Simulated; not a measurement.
# LaBi2ClO4 (P4/mmm): cell relaxations under several functionals in Python

The task is cell relaxations under several functionals, for LaBi2ClO4 (P4/mmm).

Computed with an electronic-structure code through its Python package. The levels of theory stand in the script.

### 1 The structure

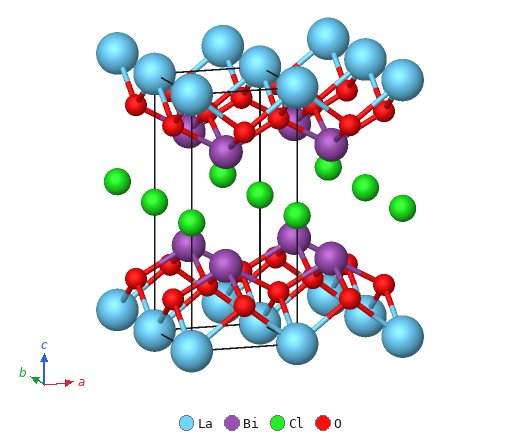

The structure that the script starts from, seen slightly off an axis (lanthanum blue, bismuth purple, chlorine green, oxygen red). 2×2×1 cells are drawn. Atoms on cell faces are repeated.

The script holds or builds the structure itself.

### 2 The code

lattice_labi2clo4.py

```python
"""Relaxed cell of LaBi2ClO4 under several functionals."""

from dataclasses import dataclass
import warnings

import dft
import numpy as np


@dataclass(frozen=True)
class Options:
    kgrid: tuple[int, ...] = (6, 6, 4)


opts = Options()

def edges_and_angles(cell):
    cell = np.asarray(cell)
    a, b, c = np.linalg.norm(cell, axis=1)
    cosines = cell[1] @ cell[2] / (b * c), cell[0] @ cell[2] / (a * c), cell[0] @ cell[1] / (a * b)
    return (a, b, c, *np.degrees(np.arccos(cosines)))


def main() -> None:
    warnings.simplefilter("ignore", dft.DeckWarning)

    structure = (
        dft.Lattice.of([3.988897, 0.0, 0.0], [0.0, 3.988897, 0.0], [0.0, 0.0, 9.333185])
        .atom("La", [0.0, 0.0, 0.0])
        .atom("Bi", [0.5, 0.5, 0.278377])
        .atom("Bi", [0.5, 0.5, 0.721623])
        .atom("Cl", [0.0, 0.0, 0.5])
        .atom("O", [0.0, 0.5, 0.161656])
        .atom("O", [0.0, 0.5, 0.838344])
        .atom("O", [0.5, 0.0, 0.161656])
        .atom("O", [0.5, 0.0, 0.838344])
    )

    model = (
        structure.calculation()
        .kpoints(*opts.kgrid, center="gamma")  # the mesh must be finer for metals
        .occupations(dft.OccupationsMethod.FIXED)
        .relax(cell=True)  # relax until the tolerances are met
    )

    levels = [("pbesol", "d3bj"), ("lda", "none"), ("blyp", "d3bj")]
    print("level            a       b       c    alpha   beta  gamma  V/atom  steps")
    for name, dispersion in levels:
        seen = []
        run = model.functional(name, dispersion=dispersion).session().plan()
        outcome = run.execute(on_event=lambda e: seen.append(e) if e["event"] == "relax_step" else None)
        cell = outcome.lattice.cell_ang
        label = name if dispersion == "none" else f"{name}+{dispersion}"
        print("{:13s} {:7.4f} {:7.4f} {:7.4f} {:6.2f} {:6.2f} {:6.2f}".format(label, *edges_and_angles(cell)), f"{abs(np.linalg.det(cell)) / len(outcome.lattice.sites):7.3f} {len(seen):5d}")


if __name__ == "__main__":
    main()
```

### 3 Launch

On the command line:

```bash
python lattice_labi2clo4.py
```

The log of the run:

```text
level            a       b       c    alpha   beta  gamma  V/atom  steps
pbesol+d3bj    3.9061  3.9061  8.8150  90.00  90.00  90.00  16.812    10
lda            3.8981  3.8981  8.8708  90.00  90.00  90.00  16.849     9
blyp+d3bj      3.9749  3.9749  9.0338  90.00  90.00  90.00  17.842     8
```

Wall time 6 min (1 thread of Arm Neoverse V1, shared host); peak memory 0.59 GiB.

A comment line of the script is reworded here; the code is as run.

### 4 The engine's runs

From the records of these 3 runs:

| run | functional | dispersion | energy (eV/atom) | final volume (Å³/atom) | gap on the mesh (eV) | SCF cycles in all | CPU time (s) |
| --- | --- | --- | --- | --- | --- | --- | --- |
| 1 | pbesol | d3bj | -4244.7041 | 16.81 | 1.14 | 60 | 140 |
| 2 | lda | none | -4189.9037 | 16.85 | 1.13 | 56 | 110 |
| 3 | blyp | d3bj | -4311.5788 | 17.84 | 1.32 | 48 | 110 |

Totals under unlike functionals or potentials can't be compared directly.

### 5 How the relaxation of run 1 went

Relaxation path:

```csv
step,E - E(step 1) (eV/cell),largest force component (eV/Å),pressure (GPa),volume (Å³)
1,0.0000,0.3419,-6.31,148.50
2,-0.2113,0.3964,4.48,131.92
3,-0.2938,0.1705,-0.36,134.49
4,-0.2940,0.1577,-0.20,135.66
5,-0.2975,0.1015,-0.25,135.23
6,-0.2990,0.0020,0.01,134.93
7,-0.2795,0.0014,-0.24,134.93
8,-0.2811,0.0045,0.03,134.40
9,-0.2809,0.0008,0.00,134.50
10,-0.2798,0.0007,0.00,134.50
```

Step 1 is the start. Steps 7, 10 each repeat the geometry before them on a plane-wave basis chosen anew, so the energy can jump there without any move.

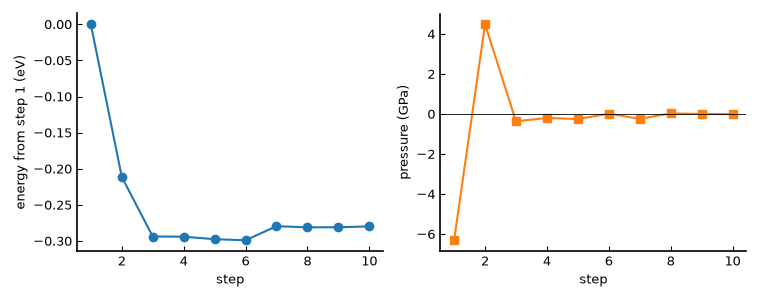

Energy and pressure along the relaxation.

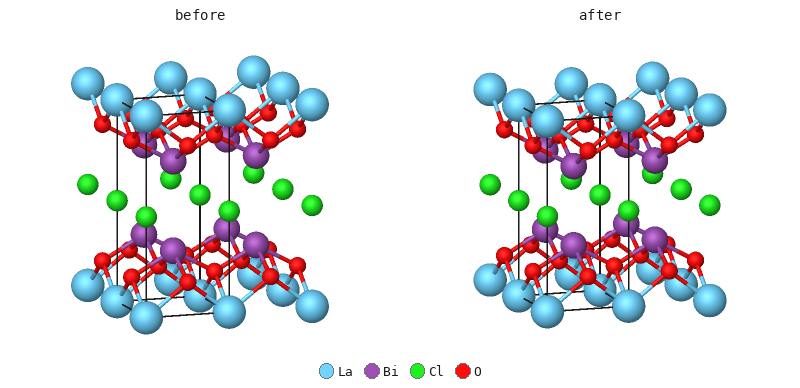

Before and after, at one scale.

|  | before | after | change |
| --- | --- | --- | --- |
| a (Å) | 3.989 | 3.906 | -2.1 % |
| b (Å) | 3.989 | 3.906 | -2.1 % |
| c (Å) | 9.333 | 8.815 | -5.6 % |
| volume (Å³/atom) | 18.56 | 16.81 | -9.4 % |
| shortest distance (Å) | 2.273 | 2.231 | -1.8 % |
| space group (0.01 Å) | P4/mmm | P4/mmm | same |

Forces and stress were held to the start's 16 operations: a distortion of lower symmetry was not tested.

### 6 The relaxation of run 3, step by step

The steps of the relaxation:

```csv
step,energy from step 1 (eV/cell),largest force component (eV/Å),pressure (GPa),volume (Å³)
1,0.0000,0.2475,-1.05,148.50
2,-0.0359,0.4513,-0.78,142.21
3,-0.0723,0.0603,-0.19,143.40
4,-0.0735,0.0132,-0.08,143.21
5,-0.0740,0.0016,0.00,143.06
6,-0.0622,0.0006,-0.13,143.06
7,-0.0633,0.0006,0.00,142.74
8,-0.0624,0.0006,0.00,142.74
```

Step 1 is the start. Steps 6, 8 each repeat the geometry before them on a plane-wave basis chosen anew, so the energy can jump there without any move.

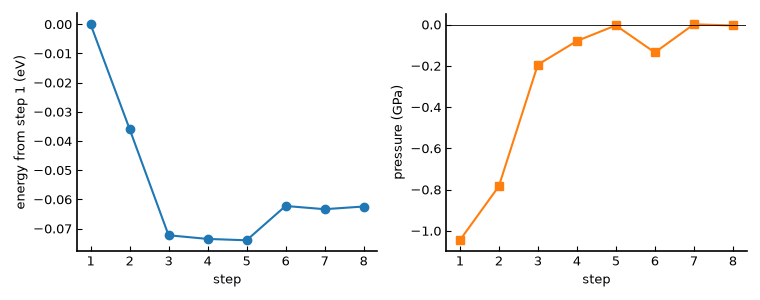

Energy and pressure along the relaxation.

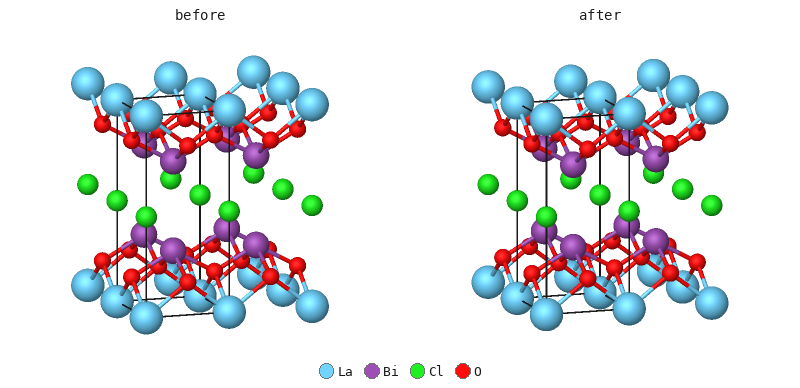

The structure before (left) and after (right) the relaxation, drawn at the same scale.

|  | before | after | change |
| --- | --- | --- | --- |
| a (Å) | 3.989 | 3.975 | -0.3 % |
| b (Å) | 3.989 | 3.975 | -0.3 % |
| c (Å) | 9.333 | 9.034 | -3.2 % |
| volume (Å³/atom) | 18.56 | 17.84 | -3.9 % |
| shortest distance (Å) | 2.273 | 2.267 | -0.2 % |
| space group (0.01 Å) | P4/mmm | P4/mmm | same |

The run keeps the 16 symmetry operations of the start, so it could not have lowered the symmetry.

### 7 Outcome

```
       quantity                                             value
  runs compared                                                 3
 relaxed volume  16.81 (pbesol d3bj) to 17.84 Å³/atom (blyp d3bj)
gap on the mesh                      1.13 (lda) to 1.32 eV (blyp)
```

**Reading.** From smallest to largest: PBEsol+D3BJ (16.81 Å³ an atom, -9.4 % against the start), LDA (16.85 Å³ an atom, -9.2 % against the start) and BLYP+D3BJ (17.84 Å³ an atom, -3.9 % against the start). The spread is 6.1 % in volume. In run 1, over 7 moves the cell shrank by 9.4 % in volume, and the space group stayed P4/mmm. In run 3, the volume shrank by 3.9 % over 5 moves, and the space group stayed P4/mmm. Spin-orbit coupling, which matters for elements this heavy, is left out. The structure comes from a database of computed cells and needn't be a stable or known phase.
